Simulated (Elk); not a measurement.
# Magnetic state of SrMn2P2 from several starts, part 2 of 3

Wanted: the moments of SrMn2P2 and the energy of each order that was tried.

Elk 11.2.3 (patched build); PBE; all-electron APW+lo, Dirac cores, scalar-relativistic bands.

So far, largest spin moment in the muffin-tin sphere (μB): step 2 (run 1 (ferro ++)) 2.06.

## (3) Start 2: antiferro +-

Another pattern of signs weighs the neighbour shells otherwise.

elk.in reads:

```
tasks
  0

xctype
  20

reducebf
  0.5

epsengy
  1e-05

maxscl
  100

rgkmax
  7.0

nempty
  12

swidth
  0.003

lmaxi
  3

spinpol
  .true.

sppath
  './'

avec
  7.27870795991 0.00000000000 0.00000000000
  -3.63935397995 6.30354600004 0.00000000000
  0.00000000000 0.00000000000 13.46571026337

atoms
  3
  'Sr.in'
  1
  0.0000000000 0.0000000000 0.0000000000   0.000000 0.000000 0.000000
  'Mn.in'
  2
  0.6666666700 0.3333333300 0.3877740000   0.000000 0.000000 -0.175000
  0.3333333300 0.6666666700 0.6122260000   0.000000 0.000000 0.175000
  'P.in'
  2
  0.6666666700 0.3333333300 0.7059410000   0.000000 0.000000 0.000000
  0.3333333300 0.6666666700 0.2940590000   0.000000 0.000000 0.000000

ngridk
  8 8 4
```

Command:

```sh
OMP_NUM_THREADS=2 elk
```

Numbers of over 12 decimals in the logs are rounded to 6 here.

What it wrote:

```text
Warning(gndstate): core states of species 3 leak from the muffin-tin :   0.8808549575E-03

--- INFO.OUT ---
┌─────────────────────────┐
│ Elk code version 11.2.3 │
└─────────────────────────┘

All units are atomic (Hartree, Bohr, etc.)

┌─────────────────────────────────────────────────┐
│ Ground-state run starting from atomic densities │
└─────────────────────────────────────────────────┘

Lattice vectors :
   7.278707960       0.000000000       0.000000000
  -3.639353980       6.303546000       0.000000000
   0.000000000       0.000000000       13.46571026

Species : 1 (Sr)
 parameters loaded from : Sr.in
 name : strontium
 nuclear charge    :   -38.00000000
 electronic charge :    38.00000000
 atomic mass :    159721.4892
 muffin-tin radius :    2.600000000
 number of radial points in muffin-tin :   1193
 inner part over the whole radius :   0.9909106339E-02
 number on inner part of muffin-tin    :    847
 approximate nuclear radius :   0.8067967193E-04
 number of mesh points to nuclear radius :    415
 atomic positions (lattice), magnetic fields (Cartesian) :
  1 :   0.00000000  0.00000000  0.00000000    0.00000000  0.00000000  0.00000000

Species : 2 (Mn)
 parameters loaded from : Mn.in
 name : manganese
 nuclear charge    :   -25.00000000
 electronic charge :    25.00000000
 atomic mass :    100145.9370
 muffin-tin radius :    2.209223289
 number of radial points in muffin-tin :    993
 inner part over the whole radius :   0.9885921301E-02
 number on inner part of muffin-tin    :    698
 approximate nuclear radius :   0.7074591925E-04
 number of mesh points to nuclear radius :    332
 atomic positions (lattice), magnetic fields (Cartesian) :
  1 :  -0.33333333  0.33333333  0.38777400    0.00000000  0.00000000 -0.17500000
  2 :   0.33333333 -0.33333333 -0.38777400    0.00000000  0.00000000  0.17500000

Species : 3 (P)
 parameters loaded from : P.in
 name : phosphorus
 nuclear charge    :   -15.00000000
 electronic charge :    15.00000000
 atomic mass :    56461.71230
 muffin-tin radius :    2.025121348
 number of radial points in muffin-tin :    793
 inner part over the whole radius :   0.9854957698E-02
 number on inner part of muffin-tin    :    552
 approximate nuclear radius :   0.6081821256E-04
 number of mesh points to nuclear radius :    250
 atomic positions (lattice), magnetic fields (Cartesian) :
  1 :  -0.33333333  0.33333333 -0.29405900    0.00000000  0.00000000  0.00000000
  2 :   0.33333333 -0.33333333  0.29405900    0.00000000  0.00000000  0.00000000

Total number of atoms per unit cell :    5
Total muffin-tin volume :    233.5312778
 ratio of muffin-tin to unit cell volume :   0.3779867435

Spin treatment :
 spin-polarised
 global magnetic field (Cartesian) :    0.000000000       0.000000000       0.000000000
 collinear magnetisation in z-direction

Number of Bravais lattice symmetries :   24
Number of crystal symmetries         :   12
Crystal has inversion symmetry
Real symmetric eigensolver will be used

k-point grid :      8     8     4
k-point offset :    0.000000000       0.000000000       0.000000000
k-point set is reduced with full crystal symmetry group
Total number of k-points :       35

Muffin-tin radius times maximum |G+k| :    7.000000000
 using average radius
Maximum |G+k| for APW functions       :    3.162072684
Maximum (1/2)|G+k|²                   :    4.999351829
Maximum |G| for potential and density :    12.00000000
Constant for pseudocharge density :    8
 order of it for each species :   15  15  15
 order of it for pair densities of each species (exact exchange by exxq0 0: 15) :   13  10   7
Radial integration step length :    1

G-vector grid sizes :     28    28    54
Number of G-vectors :    17979

Maximum angular momentum used for
 APW functions            :    8
 outer part of muffin-tin :    6
 inner part of muffin-tin :    3

Number of empty states         :     60
Total number of valence states :    172
Total number of core states    :     68

Third-order local-orbitals added for an l without core states : T
Total number of local-orbitals :     64

Exchange-correlation functional :     20     0     0
 Perdew-Burke-Ernzerhof, Phys. Rev. Lett. 77, 3865 (1996)
 gradient requirement :    1
 generalised gradient approximation (GGA)

Smearing type :    3
 Fermi-Dirac
Smearing width :   0.3000000000E-02
Effective electronic temperature (K) :    947.3250744

Mixing type :    3
 Broyden mixing, J. Phys. A: Math. Gen. 17, L317 (1984)

Kohn-Sham potential initialised from atomic data

┌──────────────────────────────┐
│ Self-consistent loop started │
└──────────────────────────────┘

┌─────────────────┐
│ Loop number : 1 │
└─────────────────┘

Energies :
 Fermi                       :     0.161213
 sum of occupied eigenvalues :     -3605.3794391086
 electron kinetic            :      6308.5606665519
 core electron kinetic       :      6006.1732692414
 Coulomb                     :     -12234.660164327
 Coulomb potential           :     -9566.5374090931
 nuclear-nuclear             :     -836.49162167541
 electron-nuclear            :     -13249.522574184
 Hartree                     :      1851.3540315328
 Madelung                    :     -7451.3914597802
 xc potential                :     -347.17352534893
 xc effective B-field        :    -0.225863
 external B-field            :      0.000000
 exchange                    :     -251.26569233371
 correlation                 :     -5.376121
 electron entropic           :    -0.30708258142363E-02
 total energy                :     -6182.7443822975
 (external B-field energy excluded from total)

Density of states at Fermi energy :    108.7018684
 (states/Hartree/unit cell)

Estimated indirect band gap :   0.2173045491E-02
 from k-point 10 to k-point 9
Estimated direct band gap   :   0.2028401114E-01
 at k-point 10

Charges :
 core                        :    68.00000000
 valence                     :    50.00000000
 interstitial                :    8.690718846
 muffin-tins (core leakage)
  species : 1 (Sr)
   atom 1                    :    35.91015275     (  0.2902403397E-04)
  species : 2 (Mn)
   atom 1                    :    23.66869088     ( -0.2199023044E-06)
   atom 2                    :    23.66869088     ( -0.2199023044E-06)
  species : 3 (P)
   atom 1                    :    13.03087332     (  0.8911063930E-03)
   atom 2                    :    13.03087332     (  0.8911063930E-03)
 total in muffin-tins        :    109.3092812
 total calculated charge     :    117.9979615
 total charge                :    118.0000000
 error                       :   0.2038525861E-02

Moments :
 interstitial                :   0.1812027208E-15
 muffin-tins
  species : 1 (Sr)
   atom 1                    :  -0.4371297560E-21
  species : 2 (Mn)
   atom 1                    :    2.398469440
   atom 2                    :   -2.398469440
  species : 3 (P)
   atom 1                    :   0.1725191204E-01
   atom 2                    :  -0.1725191204E-01
 total in muffin-tins        :  -0.8881784197E-15
 total moment                :  -0.7069756989E-15

[... earlier loops left out ...]

┌──────────────────┐
│ Loop number : 24 │
└──────────────────┘

Energies :
 Fermi                       :     0.279930
 sum of occupied eigenvalues :     -3593.5646422241
 electron kinetic            :      6308.4968771780
 core electron kinetic       :      6005.4276028660
 Coulomb                     :     -12233.492028244
 Coulomb potential           :     -9569.0033529955
 nuclear-nuclear             :     -836.49162167541
 electron-nuclear            :     -13244.603036446
 Hartree                     :      1847.6026298781
 Madelung                    :     -7448.9903517458
 xc potential                :     -332.77932877102
 xc effective B-field        :    -0.278837
 external B-field            :      0.000000
 exchange                    :     -251.09414463278
 correlation                 :     -5.375556
 electron entropic           :    -0.29562352153388E-02
 total energy                :     -6181.4678076936
 (external B-field energy excluded from total)

Density of states at Fermi energy :    103.1184195
 (states/Hartree/unit cell)

Estimated indirect band gap :   0.3471179876E-02
 from k-point 8 to k-point 9
Estimated direct band gap   :   0.1339181744E-01
 at k-point 3

Charges :
 core                        :    68.00000000
 valence                     :    50.00000000
 interstitial                :    9.016227173
 muffin-tins (core leakage)
  species : 1 (Sr)
   atom 1                    :    36.04640003     (  0.2855493873E-04)
  species : 2 (Mn)
   atom 1                    :    23.51699292     ( -0.2199034768E-06)
   atom 2                    :    23.51699292     ( -0.2199034768E-06)
  species : 3 (P)
   atom 1                    :    12.95169348     (  0.8808549575E-03)
   atom 2                    :    12.95169348     (  0.8808549575E-03)
 total in muffin-tins        :    108.9837728
 total calculated charge     :    117.9979966
 total charge                :    118.0000000
 error                       :   0.2003374774E-02

Moments :
 interstitial                :  -0.5978908158E-16
 muffin-tins
  species : 1 (Sr)
   atom 1                    :  -0.6378939799E-21
  species : 2 (Mn)
   atom 1                    :    2.658825910
   atom 2                    :   -2.658825910
  species : 3 (P)
   atom 1                    :   0.2793249841E-01
   atom 2                    :  -0.2793249841E-01
 total in muffin-tins        :  -0.4440892099E-15
 total moment                :  -0.5038782914E-15

┌──────────────────────────────┐
│ Self-consistent loop stopped │
└──────────────────────────────┘

Warning : core states of species 3 leak from the muffin-tin :   0.8808549575E-03

Wrote STATE.OUT
```

The job ended after 7.7 min (2 threads of Arm Neoverse V2, shared host; peak memory 0.29 GiB).

Spin moment in the muffin-tin sphere by atom:

| atom | spin moment in the muffin-tin sphere (μB) |
| --- | --- |
| Sr1 | 0.00 |
| Mn2 | 2.66 |
| Mn3 | -2.66 |
| P4 | 0.03 |
| P5 | -0.03 |

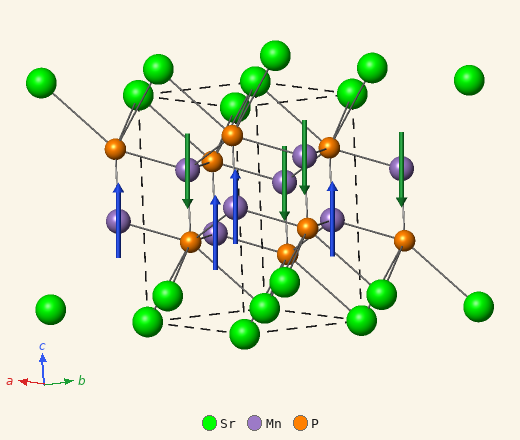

Spin moment in the muffin-tin sphere as arrows, the longest 2.66 μB. Up and down stand for the sign. Arrows give size and sign along the axis of quantisation, drawn up and down the page. The two directions have two colours. Bonds to atoms that aren't drawn are left out. 2×2×1 cells are drawn. Some periodic images of atoms are drawn too.

Read from the output:

| Item | Value |
| --- | --- |
| density of states at the Fermi level | 3.790 states/eV/cell |
| moment between the spheres | 0 μB |
| magnetization | 0 μB |
| final state | antiferromagnetic |

It lies 59.3 meV a seeded atom under the first start, and its largest moment is 2.66 μB against 2.06 μB.

## (4) Start 3: no spin polarisation

This run holds no moments, which gives a state to set the others against.

elk.in, as its differences from that of step 3:

```diff
@@ -5,5 +5,2 @@
   20
-
-reducebf
-  0.5
 
@@ -27,5 +24,2 @@
 
-spinpol
-  .true.
-
 sppath
@@ -45,4 +39,4 @@
   2
-  0.6666666700 0.3333333300 0.3877740000   0.000000 0.000000 -0.175000
-  0.3333333300 0.6666666700 0.6122260000   0.000000 0.000000 0.175000
+  0.6666666700 0.3333333300 0.3877740000   0.000000 0.000000 0.000000
+  0.3333333300 0.6666666700 0.6122260000   0.000000 0.000000 0.000000
   'P.in'
```

Command:

```sh
OMP_NUM_THREADS=2 elk
```

What it wrote:

```text
Warning(gndstate): core states of species 3 leak from the muffin-tin :   0.8737972180E-03

--- INFO.OUT ---
┌─────────────────────────┐
│ Elk code version 11.2.3 │
└─────────────────────────┘

All units are atomic (Hartree, Bohr, etc.)

┌─────────────────────────────────────────────────┐
│ Ground-state run starting from atomic densities │
└─────────────────────────────────────────────────┘

Lattice vectors :
   7.278707960       0.000000000       0.000000000
  -3.639353980       6.303546000       0.000000000
[...]
atom 2                    :    23.54101943     ( -0.2199030664E-06)
  species : 3 (P)
   atom 1                    :    12.91627701     (  0.8737972180E-03)
   atom 2                    :    12.91627701     (  0.8737972180E-03)
 total in muffin-tins        :    108.9601234
 total calculated charge     :    117.9980127
 total charge                :    118.0000000
 error                       :   0.1987309583E-02

┌──────────────────────────────┐
│ Self-consistent loop stopped │
└──────────────────────────────┘

Warning : core states of species 3 leak from the muffin-tin :   0.8737972180E-03

Wrote STATE.OUT

[key lines of the parts left out:]
total energy                :     -6181.4475039418
```

It took 47 s on 2 threads; peak memory 0.14 GiB.

Read from the output:

```yaml
density_of_states_at_the_fermi_level: 7.562 states/eV/cell
final_state: non-magnetic (no spin polarisation)
```

It lies 217 meV a seeded atom over the first start.

## (5) The states side by side

These are free energies at a smearing of 0.0816 eV, so its entropy term is in the differences. They are divided by the number of seeded atoms, so that cells of unlike size compare.

Orders:

```csv
start,final state,typed order kept,energy over the lowest (meV a seeded atom),largest sphere moment (μB),net moment (μB a primitive cell),DOS at the Fermi level (states/eV a primitive cell),mesh matched,CPU time (s)
ferro ++,ferromagnetic,yes,59.32,2.06,4.136,3.538,yes,832.3
antiferro +-,antiferromagnetic,yes,0,2.659,0,3.79,yes,909.2
no spin polarisation,non-magnetic,-,276.2,0,0,7.562,yes,90.5
```

(Part 2 of 3 ends here.)

[Logs and program files are shortened in this print: banners, set-up blocks, solver, clock and traceback lines can be left out without a mark of their own.]

[Logs are printed without paths, hosts, clocks, repeated set-up lines and the standing remarks that a program may print on its own settings, such as how far it seeks lower states.]

[Hosts, paths, dates, database ids (printed as entryN), source tags and the programs' standing remarks are cut or masked in the printed files.]

[Where a cell is said to come from a database of computed structures, the database is the Materials Project.]
